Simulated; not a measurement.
**Geometry relaxation of Au**

The run: geometry relaxation of Au (2 atoms in the cell). Method and program: DFT r2SCAN, scalar-relativistic, plane waves, PAW, no spin polarisation.

The structure derives from a Materials Project entry. It belongs to a series of runs on one base structure; here: volume × 0.94, shape and atoms relaxed. Figures and captions count atoms from 1; the log counts them from 0 in places.

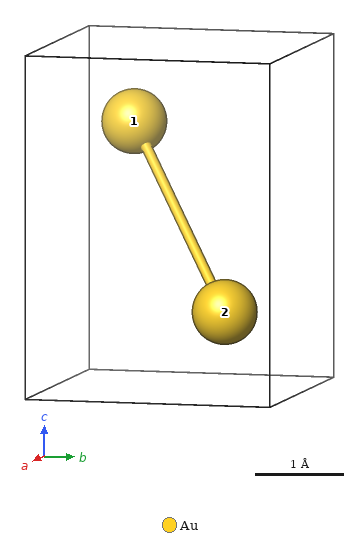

The input geometry (ball-and-stick view of the cell of the calculation, seen slightly off an axis; atoms are numbered from 1 in the order of the input). Near neighbours in the crystal (not all of them lie inside the picture): Au has 12 Au at 2.84 to 2.89 Å.

Results in brief:

- outcome: converged
- space group (tolerance 0.01 Å): I4/mmm (139)
- electrons treated: 38
- free energy: −26326.9482 eV
- Fermi energy: 21.486 eV
- gap on the k-point mesh: none (metallic)
- pressure: 11.49 GPa
- final volume: 32.97 Å³
- largest force (length of the vector) at the end: under 0.001 eV/Å
- final cell: a = 2.888 Å, b = 2.888 Å, c = 3.953 Å, α = 90.00°, β = 90.00°, γ = 90.00°
- hardware: 1 thread of Intel Xeon (Granite Rapids), 192 GiB of memory available, shared host
- wall time: 75 s
- peak memory: 1 GiB

Notes:

Warnings of the run: near-symmetries of the structure were not used. Spin–orbit coupling is left out, which matters for Au. The cell is under a pressure of 11.5 GPa at this level, so it is not at its equilibrium volume.

Input file:
```yaml
crystal:
  lattice:
    - [2.8643714765, -0.0179039999, 0.3682582211]
    - [-0.0311151504, 2.8625313154, 0.3815618232]
    - [-0.5028620596, -0.5234371034, 3.8854578367]
  atoms:
    - { symbol: Au, position: [0.25, 0.25, 0.75] }
    - { symbol: Au, position: [0.75, 0.75, 0.25] }
basis:
  ecutwfc: 500
kpoints:
  mp_grid: { grid: [14, 14, 10] }
hamiltonian:
  xc: r2scan
scf:
  occupations: { method: gaussian, width: 0.1 }
output:
  forces: true
  stress: true
  eigenvalues: true
relax:
  adjacent_minimum: "off"
  f_tol: 0.01
  max_steps: 30
  cell: { stress_tol: 0.1, fix: [volume] }
```

Run as:
```bash
dft run input.yaml --threads 1 --pin off --max-ram 2560MiB --backend cpu --events-out ev --progress --plain --runs-dir out
```

Log:
```
Warning: 28 symmetry operations that the atoms keep within the bar at which the run's group was sought (crystal.symmetry.tolerance 1.0e-5, or twice it) were not taken beside the 4 unitary ones that the detection took (of a slab, those that keep its plane). If the more symmetric cell is meant, write the vectors of crystal.lattice to more decimals, or, with the positions in fractional coordinates, give it by lengths and angles (which lays the cell in the standard orientation, to which the deck's other Cartesian keys then refer), with the lengths that are meant to be equal typed equal, the angles likewise, and each angle that the symmetry fixes typed at its exact value (of a frozen-density pass: in the run whose state it reads). The detection then takes those 28 too, where the atoms keep them as a group. The lattice (crystal.lattice as typed, or as saved on a frozen-density pass laid at its state's geometry) misses each of them by more than the tolerance, the farthest off changing a squared length by the fraction 4.6e-5. The run does not impose them: its cell is that one, or, where this deck is also told that its lattice was moved onto its group, that cell laid onto the operations that were taken. If the cell is strained on purpose, what lies past the tolerance is rightly left out.
Engine: dft, x86_64-unknown-linux-gnu
Pseudopotentials: kind: paw
Pseudopotential: Au, paw, valence charge 19, recommended cutoff 500 eV (meta_gga), Au.paw
Functional definition: r2SCAN
  parameter k0 = 0.174
  parameter k1 = 0.065
  parameter a1 = 4.9479
  exchange = r2scan_x(k0 = k0, k1 = k1, a1 = a1)
  correlation = r2scan_c
Crystal: 2 atoms, lattice volume = 32.968 Å³
Basis set: ecut = 500 eV, 839 PW (Γ), exchange–correlation on 96×96×120 points (64 copies of the dense FFT grid, shifted against one another)
Bands: 23, of which v1, the nominal top of the filled ones, is band 19 counted from 1 (18 counted from 0)
Symmetry: 4 space group operations
k-points: 984 of 1960
Non-local potential: Au, projectors of the file, l = 0: 3, l = 1: 2, l = 2: 2, l = 3: 1
PAW form: soft (Blöchl's): semilocal exchange-correlation on the pseudo side does not see the compensation charge
PAW frozen core: Au, regenerated for the run's functional (the file was generated under x = pbe(κ = 0.804, μ = 0.2195149727645171), c = pbe(β = 0.06672455060314922))
PAW one-centre angular grid: Au, 590 points (default); XC on 160 Gauss nodes
Initial density: superposition of atomic densities (neutral atoms: chi_scale 0, normalization atom), corrected by the library's trained network
Initial wavefunctions: pseudopotential atomic-orbital guess
Functional: x = r2scan, c = r2scan; τ floored in thin density (d = 2e-4 eV/Å³)
SCF iter   1: F=—  HF=-26326.961181 eV  |F-HF|=—  |Δ(HF+E_count)|=         —  Δρ=1.47e-2  dr2=7.01e-2  dr2_τ=7.37e-3  ethr=1.77e-3  ⟨swp⟩=4.8  Hψ=85750  notcnv=0
preconditioner: auto → Kerker (q_TF=auto, 2.794 Å⁻¹)  [metal: Δε(μ)=0.051 eV  Ē_g=11.950 eV  σ=0.100 eV  W_gap=0.28  n_scr=14 (ndim 8)  ℏωp=30.3 eV  f_vac=0.000  D(μ)=0.39/eV (n_scr^D=0)]
SCF iter   2: F=—  HF=-26326.947440 eV  |F-HF|=—  |Δ(HF+E_count)|=   1.37e-2  Δρ=6.25e-3  dr2=1.19e-2  dr2_τ=1.91e-3  ethr=1.84e-4  ⟨swp⟩=2.2  Hψ=39028  notcnv=0  defer=7
SCF iter   3: F=—  HF=-26326.947700 eV  |F-HF|=—  |Δ(HF+E_count)|=   2.59e-4  Δρ=2.07e-3  dr2=1.09e-3  dr2_τ=5.40e-5  ethr=3.12e-5  ⟨swp⟩=2.0  Hψ=30968  notcnv=0  defer=7
SCF iter   4: F=—  HF=-26326.948111 eV  |F-HF|=—  |Δ(HF+E_count)|=   4.11e-4  Δρ=5.86e-4  dr2=7.38e-5  dr2_τ=5.73e-6  ethr=2.87e-6  ⟨swp⟩=2.0  Hψ=41182  notcnv=0  defer=7
SCF iter   5: F=—  HF=-26326.948152 eV  |F-HF|=—  |Δ(HF+E_count)|=   4.05e-5  Δρ=1.96e-4  dr2=1.38e-5  dr2_τ=7.88e-7  ethr=1.94e-7  ⟨swp⟩=2.8  Hψ=40338  notcnv=0  defer=7
SCF iter   6: F=—  HF=-26326.948152 eV  |F-HF|=—  |Δ(HF+E_count)|=   6.47e-8  Δρ=3.23e-5  dr2=2.96e-7  dr2_τ=1.78e-8  ethr=3.63e-8  ⟨swp⟩=2.0  Hψ=32751  notcnv=0  defer=7
SCF iter   7: F=-26326.948152 eV  HF=-26326.948152 eV  |F-HF|=1.06e-8  |Δ(HF+E_count)|=   2.64e-7  Δρ=1.15e-5  dr2=4.00e-8  dr2_τ=4.68e-9  ethr=2.63e-10  ⟨swp⟩=5.7  Hψ=92435  notcnv=0
SCF 1 converged in 7 iterations: F = -26326.948152 eV  dr2 = 4.00e-8
  greatest PAW one-centre occupation: 1.003 electrons in one spin orbital (limit 2), on the Au atom at site 1 (counted from 0), in its partial waves of l = 0
relax step   1: F+E_penalty+E_count = -26326.94815208 eV  Δ(F+E_penalty+E_count) = +0.000e0 eV  max|allowed force component| = 0.000e0 eV/Å  Δτ_max = 0.0000 Å  P = +11.486 GPa  Ω = 32.968 Å³  fix = [volume]  reactions: volume +11.486 GPa  (7 SCF iters, dr2 threshold 1.00e-7 eV, accepted)
Initial density: handed on by an earlier stage of this run
Initial wavefunctions: pseudopotential atomic-orbital guess (no wavefunctions were taken with the density)
iter 1 solved again at ethr=3.25e-10 eV; its pass at ethr=3.10e-3 eV (dr2=1.23e-7 eV) is discarded
SCF iter   1: F=—  HF=-26326.948152 eV  |F-HF|=—  |Δ(HF+E_count)|=         —  Δρ=1.15e-5  dr2=4.06e-8  dr2_τ=4.79e-9  ethr=3.25e-10  ⟨swp⟩=4.1  Hψ=167874  notcnv=0
preconditioner: auto → Kerker (q_TF=auto, 2.794 Å⁻¹)  [metal: Δε(μ)=0.061 eV  Ē_g=11.874 eV  σ=0.100 eV  W_gap=0.33  n_scr=14 (ndim 8)  ℏωp=30.3 eV  f_vac=0.000  D(μ)=0.39/eV (n_scr^D=0)]
SCF iter   2: F=—  HF=-26326.948152 eV  |F-HF|=—  |Δ(HF+E_count)|=   9.26e-9  Δρ=6.73e-6  dr2=1.26e-8  dr2_τ=4.84e-10  ethr=1.07e-10  ⟨swp⟩=2.7  Hψ=33806  notcnv=0
SCF iter   3: F=—  HF=-26326.948152 eV  |F-HF|=—  |Δ(HF+E_count)|=   1.52e-8  Δρ=2.56e-6  dr2=1.73e-9  dr2_τ=8.07e-11  ethr=3.31e-11  ⟨swp⟩=2.0  Hψ=33474  notcnv=0
SCF iter   4: F=-26326.948152 eV  HF=-26326.948152 eV  |F-HF|=0.00e0  |Δ(HF+E_count)|=   2.89e-9  Δρ=4.10e-7  dr2=6.68e-11  dr2_τ=1.38e-12  ethr=1.00e-12  ⟨swp⟩=3.3  Hψ=100203  notcnv=0
SCF 2 converged in 4 iterations: F = -26326.948152 eV  dr2 = 6.68e-11
relax step   2: F+E_penalty+E_count = -26326.94815209 eV  Δ(F+E_penalty+E_count) = -1.646e-8 eV  max|allowed force component| = 0.000e0 eV/Å  Δτ_max = 0.0000 Å  P = +11.487 GPa  Ω = 32.968 Å³  fix = [volume]  reactions: volume +11.487 GPa  stress off target by 7.28e-2 GPa on what of the cell is left free  SCF on the basis re-selected at this cell (its energy is not comparable with the rows above)  (4 SCF iters)
```

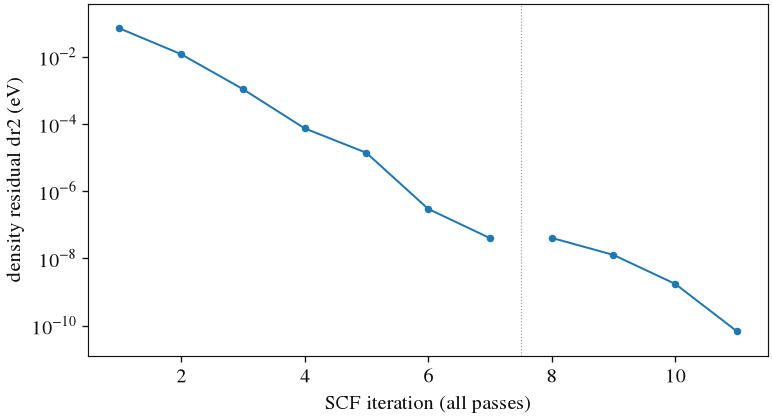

Convergence of the self-consistent field: density residual dr2 against the SCF iteration. The dotted lines part the SCF passes of the relaxation: geometry steps, rejected trials and re-solves on a re-selected basis. The passes take 7 and 4 iterations.

```
basis re-selected at this cell: Δ(F+E_penalty+E_count) = -1.646e-8 eV, ΔP = +0.000 GPa vs the last step (what re-selecting the basis moved, of the pressure what is left beyond the Pulay correction that the steps carried, after the strain that the cell walked since its last selection, with what the two solves' SCF thresholds leave and, on support functions, any second-order correction that the steps lacked; it is no measure of the basis error at this ecutwfc). This SCF's stress stands 7.28e-2 GPa from its target on what of the cell is left free (relax.cell.stress_tol is 1.00e-1 GPa) and its largest allowed force component is 0.00e0 eV/Å (relax.f_tol is 1.00e-2 eV/Å): within both
SCF converged after 4 iterations
Free energy (F): -26326.948152 eV
Harris-Foulkes:  -26326.948152 eV  (|F-HF|=0.00e0)
Internal energy: -26326.946188 eV  (E = F + TS)
E sigma→0 (E₀):  -26326.947170 eV
Entropy (-TS):   -0.001964 eV (-0.982 meV/atom)
Fermi energy:    21.486057 eV
--- Per-component energies (eV) ---
  E_band       = -422.510865
  E_kinetic    = 1213.276145
  E_local      = -3320.979239  (includes V_loc(G=0)·N_el)
  E_nonlocal   = 151.681513
  E_hartree    = 1428.679886
  E_xc         = -437.325746
  E_vxc        = -615.136276  (∫ρ·V_xc dr)
  E_paw        = -19462.543614  (= ΣΔE_a)
  E_vpaw       = -750.617331  (= ΣTr[D̂ρ^β])
  E_aug_tail   = 0.001424  (compensation charges beyond the density's cutoff)
  E_vtau       = 41.903596  (kinetic-family band-sum trace: ∫τ·v_τ [+ j·A + Jᵃ·Aᵃ] dr)
  E_ewald      = -5899.383909
  E_core_change = -0.352647  (= ΣΔE_core)
  E_smearing   = -0.001964  (= −TS)
  E_closure    = 0.000000  (closes the sum)
  Σ components = -26326.948152   (vs F -26326.948152, Δ=0.00e0)
--- Forces (eV/Å), atoms counted from 1 ---
  atom   1  Au     0.00000000     0.00000000     0.00000000
  atom   2  Au     0.00000000     0.00000000     0.00000000
  max |Σ_I F_I| component: 0.00e0 eV/Å
--- Stress (GPa, compression-positive) ---
       11.451980       0.001161      -0.012824
        0.001161      11.451600      -0.013413
       -0.012824      -0.013413      11.556186
  P = ⅓ Tr σ = 11.4866 GPa (114.866 kbar)
--- Band table (eV; the first three rows and the last of 984) ---
  k-point 0: bands = ["-86.3477", "-86.3253", "-37.3604", "-37.2121", "-37.2121", "-37.0998", "-37.0972", "-37.0972", "10.9670", "13.7769", "14.0484", "16.1746", "16.1748", "16.4838", "17.7296", "18.0621", "19.1630", "19.6090", "19.6092", "22.9204", "28.3109", "31.6341", "31.6343"]
  k-point 1: bands = ["-86.3471", "-86.3258", "-37.3543", "-37.2093", "-37.2093", "-37.1064", "-37.1000", "-37.1000", "11.0983", "13.8288", "14.0981", "16.2321", "16.2323", "16.4106", "17.7614", "17.9913", "19.1241", "19.4753", "19.4754", "22.0660", "29.3730", "31.9136", "31.9138"]
  k-point 2: bands = ["-86.3456", "-86.3274", "-37.3365", "-37.2012", "-37.2012", "-37.1256", "-37.1082", "-37.1082", "11.4849", "13.9644", "14.2442", "16.2035", "16.4035", "16.4036", "17.7920", "17.8545", "19.0124", "19.1141", "19.1142", "20.4479", "31.6280", "32.7069", "32.7071"]
  k-point 983: bands = ["-86.3277", "-86.3277", "-37.2674", "-37.2674", "-37.2674", "-37.2674", "-37.2108", "-37.2108", "15.0026", "15.0026", "15.7706", "15.7706", "15.7706", "15.7706", "17.7765", "17.7765", "19.4592", "19.4592", "26.2773", "26.2773", "28.2432", "28.2432", "28.2434"]
--- Relaxed structure (1 steps of the walk, 1 accepted, 1 SCFs on fresh bases) ---
  F+E_penalty+E_count = -26326.94815209 eV   max|allowed force component| = 0.000e0 eV/Å   (the final SCF, on the basis selected at the relaxed cell)
  cell:  # Å, volume = 32.9677 Å³
    - [2.8643714765, -0.0179039999, 0.3682582211]
    - [-0.0311151504, 2.8625313154, 0.3815618232]
    - [-0.5028620596, -0.5234371034, 3.8854578367]
  atoms:
    - { symbol: Au, position: [0.25000000000000006, 0.25, 0.75] }
    - { symbol: Au, position: [0.75, 0.75, 0.25] }
```

Trajectory as extended XYZ (Å, eV, eV/Å), 2 frames, from step=1 to step=2:
```
2
Lattice="2.8644 -0.0179 0.3683 -0.0311 2.8625 0.3816 -0.5029 -0.5234 3.8855" Properties=species:S:1:pos:R:3:forces:R:3 step=1 energy=-26326.94815 pressure_GPa=11.49
Au    0.3312    0.3186    3.1015    0.0000   0.0000   0.0000
Au    1.9992    2.0026    1.5337    0.0000   0.0000   0.0000
2
Lattice="2.8644 -0.0179 0.3683 -0.0311 2.8625 0.3816 -0.5029 -0.5234 3.8855" Properties=species:S:1:pos:R:3:forces:R:3 step=2 energy=-26326.94815 pressure_GPa=11.49
Au    0.3312    0.3186    3.1015    0.0000   0.0000   0.0000
Au    1.9992    2.0026    1.5337    0.0000   0.0000   0.0000
```

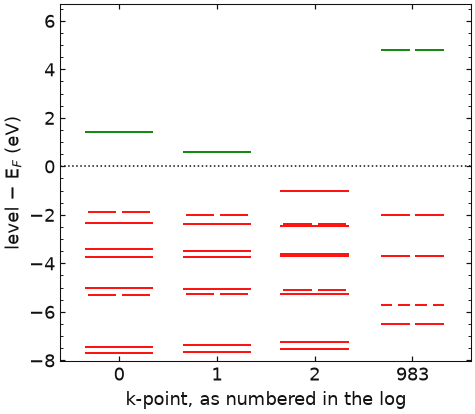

Kohn–Sham levels near the Fermi level (dotted) at the few k-points that the log prints; levels within 0.02 eV of each other stand side by side. The system is metallic on the full mesh.
